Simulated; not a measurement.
# ClGeH₆NSi₂: trial inputs and their diagnosis

Aim: try 3 inputs for ClGeH₆NSi₂ as typed, read how each ends, and find what has to change.

Method: the settings change from run to run; program: unnamed code, Gaussian basis.

## 1. The relaxed structure

An earlier PBE0-D4 in a triple-zeta def2 set relaxation fixed the geometry.

SMILES `[SiH3][N]([SiH3])[Ge][Cl]`, 11 atoms, charge 0, spin multiplicity 1.

Atoms are counted from 1 here; the program's logs count them from 0.

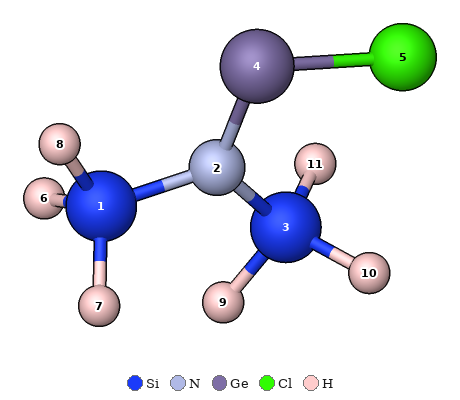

The structure; silicon blue, nitrogen light blue, germanium purple, chlorine green, hydrogen pink; atoms are numbered from 1 in the order of the file.

As a file:

```csv
atom,x (Å),y (Å),z (Å)
Si1,0.88186,1.47094,-0.16904
N2,0.00989,-0.01293,-0.45511
Si3,-0.55697,-0.91574,0.93826
Ge4,-0.23770,-0.50734,-2.21566
Cl5,-1.34511,-2.38560,-1.84053
H6,0.04394,2.45717,0.55995
H7,2.12013,1.22539,0.61377
H8,1.24399,2.02279,-1.50431
H9,-0.13115,-0.12369,2.12753
H10,0.07025,-2.25598,1.01396
H11,-2.03384,-1.03201,0.95186
```

## 2. Try 1

The input, in.yaml:

```yaml
crystal:
  periodic: [false, false, false]
  atoms:
    - {symbol: Si, position_ang: [1.940098, 3.236074, -0.371883]}
    - {symbol: N, position_ang: [0.021758, -0.028438, -1.001234]}
    - {symbol: Si, position_ang: [-1.225331, -2.014635, 2.064180]}
    - {symbol: Ge, position_ang: [-0.522935, -1.116138, -4.874448]}
    - {symbol: Cl, position_ang: [-2.959245, -5.248328, -4.049166]}
    - {symbol: H, position_ang: [0.096658, 5.405767, 1.231897]}
    - {symbol: H, position_ang: [4.664290, 2.695849, 1.350286]}
    - {symbol: H, position_ang: [2.736790, 4.450146, -3.309480]}
    - {symbol: H, position_ang: [-0.288531, -0.272117, 4.680578]}
    - {symbol: H, position_ang: [0.154552, -4.963160, 2.230719]}
    - {symbol: H, position_ang: [-4.474442, -2.270420, 2.094088]}
basis:
  gaussian: {orbitals: ANO-RCC-VTZP, point_charges: [{charge: -1.00, position_ang: [6.842, -0.294, -0.374]}]}
hamiltonian: {xc: {name: B97M-V}}
accuracy: high
output: {forces: true}
```

Command:

```bash
dft run in.yaml --threads 4 --pin off --events-out ev --progress --plain --max-ram 11315MiB
```

Standard output:

```text
Functional definition: B97M-V
  name "B97M-V"
  cite "Mardirossian & Head-Gordon, J. Chem. Phys. 142, 074111 (2015) doi:10.1063/1.4907719"
  cite "Becke, J. Chem. Phys. 107, 8554 (1997) doi:10.1063/1.475007"
  cite "Vydrov & Van Voorhis, J. Chem. Phys. 133, 244103 (2010) doi:10.1063/1.3521275"
  # Of w^i u^j: cxij and so on, Table III.
  parameter cx00 = 1.000
  parameter cx01 = 1.308
  parameter cx02 = 1.901
  parameter cx10 = 0.416
  parameter cx11 = 3.070
  parameter css00 = 1.000
  parameter css02 = -1.855
  parameter css10 = -5.668
  parameter css32 = -20.497
  parameter css42 = -20.364
  parameter cos00 = 1.000
  parameter cos01 = 1.573
  parameter cos03 = -6.298
  parameter cos10 = 2.535
  parameter cos32 = -6.427
  parameter b = 6.0
  parameter c = 0.01
  gx(w, u) = cx00 + cx01*u + cx02*u^2 + (cx10 + cx11*u)*w
  gss(w, u) = css00 + css02*u^2 + css10*w + (css32*w^3 + css42*w^4)*u^2
  gos(w, u) = cos00 + cos01*u + cos03*u^3 + cos10*w + cos32*w^3*u^2
  exchange = spin_sum(e_x_unif_s*gx(b97_w, b97_u_x))
  correlation = spin_sum(e_c_pw_mod_same_spin*gss(b97_w, b97_u_same))
      + integral(e_c_pw_mod_opposite_spin*gos(b97_w_opposite, b97_u_opposite)) + vv10(b, c)
4341 factors; integrals over basis functions are off by at most 4.3e-9 eV
mean field evaluation 1: about -86901.3523 eV, gradient 1.2e2 eV
mean field evaluation 2: about -86097.4783 eV, gradient 2.3e2 eV
mean field evaluation 4: about -86554.0475 eV, gradient 1.6e2 eV
mean field evaluation 8: about -86989.9060 eV, gradient 1.9e1 eV
mean field evaluation 16: about -86994.1064 eV, gradient 1.2e0 eV
mean field evaluation 32: about -86974.2810 eV, gradient 4.8e1 eV
mean field evaluation 64: about -86994.0644 eV, gradient 1.0e0 eV
mean field evaluation 96: about -86994.1411 eV, gradient 6.1e-1 eV
mean field evaluation 128: about -86993.2732 eV, gradient 7.7e0 eV
Error: SIGTERM received: run cancelled behind 142 evaluations of the mean field
```

Run time: 91 s. Hardware: 4 threads of AMD EPYC 9R45, shared host.

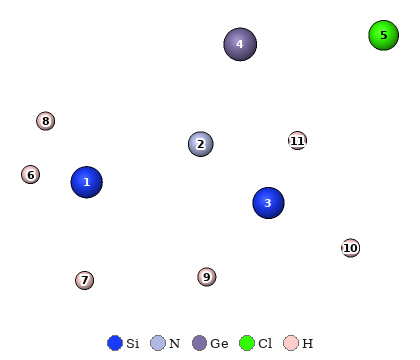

The geometry of this input.

**Diagnosis.** Time ran out. The geometry is stretched to more than twice its size. The shortest distance is 3.26 Å (Si3–H11), against 1.48 Å in the relaxed molecule. To mend it, use the relaxed coordinates, and remove the point charge.

## 3. Try 2

The input, in.yaml:

```yaml
crystal:
  periodic: [false, false, false]
  atoms:
    - {symbol: Si, position_ang: [0.529118, 1.029660, -0.101423]}
    - {symbol: N, position_ang: [0.005934, -0.009049, -0.318574]}
    - {symbol: Si, position_ang: [-0.389878, -0.549446, 0.562958]}
    - {symbol: Ge, position_ang: [-0.166388, -0.355135, -1.329395]}
    - {symbol: Cl, position_ang: [-0.941578, -1.669923, -1.288371]}
    - {symbol: H, position_ang: [0.026361, 1.720017, 0.335972]}
    - {symbol: H, position_ang: [1.272079, 0.735232, 0.429637]}
    - {symbol: H, position_ang: [0.870797, 1.415956, -1.053016]}
    - {symbol: H, position_ang: [-0.091805, -0.074214, 1.489275]}
    - {symbol: H, position_ang: [0.042151, -1.579187, 0.709774]}
    - {symbol: H, position_ang: [-1.423686, -0.722406, 0.666301]}
basis:
  gaussian: {orbitals: def2-mTZVP}
magnetization: {spin_polarized: true, initial_magnetization: 2}
hamiltonian: {xc: {name: PBE}}
output: {forces: true}
```

The command is unchanged.

Standard output (excerpt; [...] marks lines left out):

```text
Functional definition: PBE
  name "PBE"
  cite "Perdew, Burke & Ernzerhof, Phys. Rev. Lett. 77, 3865 (1996) doi:10.1103/PhysRevLett.77.3865"
  parent pbe
[...]
1402 factors; their error is unknown
[...]
mean field -86260.14679149 eV, -3170.0019253596 hartree, gradient 6.2e-5 eV, S^2 2.001562; 0 other end points of the search recorded, 0 dependent functions left out
[...]
reference -86260.14683372 eV, -3170.0019269118 hartree; 46, 44 occupied and 93, 95 virtual orbitals, 1402 factors
Total energy: -86260.14683372 eV, -3170.0019269118 hartree
Atom 0 at     0.529118     1.029660    -0.101423 Å, force    18.521298    39.994892    -4.660536 eV/Å
Atom 1 at     0.005934    -0.009049    -0.318574 Å, force    25.684366    37.045721    48.914161 eV/Å
Atom 2 at    -0.389878    -0.549446     0.562958 Å, force   -23.472407   -39.232280    63.786672 eV/Å
Atom 3 at    -0.166388    -0.355135    -1.329395 Å, force     1.032932    -6.960966  -144.492359 eV/Å
Atom 4 at    -0.941578    -1.669923    -1.288371 Å, force   -27.708893   -47.483525    -4.866980 eV/Å
Atom 5 at     0.026361     1.720017     0.335972 Å, force   -18.755795    25.578392    16.117945 eV/Å
Atom 6 at     1.272079     0.735232     0.429637 Å, force    28.900547    -8.718195    19.689190 eV/Å
Atom 7 at     0.870797     1.415956    -1.053016 Å, force     6.872455     8.288678   -17.133329 eV/Å
Atom 8 at    -0.091805    -0.074214     1.489275 Å, force     4.955998     8.792817    17.244559 eV/Å
Atom 9 at     0.042151    -1.579187     0.709774 Å, force     6.293657   -14.324748     2.758844 eV/Å
Atom 10 at    -1.423686    -0.722406     0.666301 Å, force   -22.324156    -2.980786     2.641833 eV/Å
Dipole moment:    -0.167963    -0.167745     0.020379 e Å
```

Run time: 1.5 s. Hardware: 4 threads of AMD EPYC 9R45, shared host; peak memory 0.28 GiB.

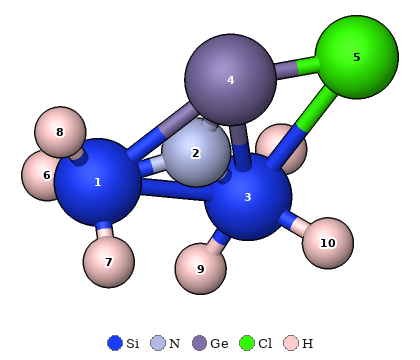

The geometry of this input.

**Diagnosis.** The run converged, but a converged run isn't a right one. The geometry is squeezed well below its size. The shortest distance is 0.96 Å (Si1–H6), against 1.48 Å in the relaxed molecule. It also asks for charge 0 and multiplicity 3, another species or state than the molecule above. Its energy is no property of the relaxed molecule. Cure: use the relaxed coordinates, and set charge and spin to those of the species named.

## 4. Try 3

The input, in.yaml:

```yaml
crystal:
  periodic: [true, true, true]
  atoms:
    - {symbol: Si, position_ang: [0.746854, 1.455678, -0.299709]}
    - {symbol: N, position_ang: [0.011839, -0.226350, -0.580667]}
    - {symbol: Si, position_ang: [-0.601381, -0.941375, 0.931460]}
    - {symbol: Ge, position_ang: [-0.006802, -0.604807, -2.288626]}
    - {symbol: Cl, position_ang: [-1.288499, -2.238871, -1.742508]}
    - {symbol: H, position_ang: [0.043174, 2.437121, 0.554556]}
    - {symbol: H, position_ang: [2.007936, 1.342489, 0.633074]}
    - {symbol: H, position_ang: [1.190620, 1.987062, -1.517587]}
    - {symbol: H, position_ang: [-0.147084, -0.243538, 2.212527]}
    - {symbol: H, position_ang: [0.021367, -2.386738, 1.045142]}
    - {symbol: H, position_ang: [-1.891453, -1.007030, 0.927461]}
basis:
  gaussian: {orbitals: def2-mTZVP}
hamiltonian: {xc: {name: PBE0}, dispersion: d4}
output: {forces: true}
```

Launched as before.

Standard output:

```text
Error: YAML parse error: error: line 2 column 3: crystal: missing field `lattice` (a structure is typed as `lattice` and `atoms`, a molecule's as `atoms` in Å alone, or read from a run's directory, `checkpoint`)
 --> <input>:2:3
  |
1 | crystal:
2 |   periodic: [true, true, true]
  |   ^ crystal: missing field `lattice` (a structure is typed as `lattice` and `atoms`, a molecule's as `atoms` in Å alone, or read from a run's directory, `checkpoint`)
3 |   atoms:
4 |     - {symbol: Si, position_ang: [0.746854, 1.455678, -0.299709]}
  |
```

Run time: 0.05 s. Hardware: 4 threads of AMD EPYC 9R45, shared host.

What is wrong: The program refused the input. The molecule is marked periodic without a cell. Its coordinates are also moved off the relaxed structure (shortest distance 1.29 Å, against 1.48 Å), and have to be restored too. To mend it, set periodic to false, or give a lattice.

## 5. How the tries ended

```csv
try,level,ended,cause,time
1,B97M-V/ANO-RCC-VTZP,timeout,the geometry is stretched to more than twice its size,91 s
2,PBE/def2-mTZVP,converged,the geometry is squeezed well below its size,1.5 s
3,PBE0/def2-mTZVP,refused,the molecule is marked periodic without a cell,0.05 s
```

1 timeout, 1 converged, 1 refused. A refusal costs next to no computing time. The dangerous case is the input that converges on a wrong geometry, charge, spin, basis or grid: often only a look at the input shows it.
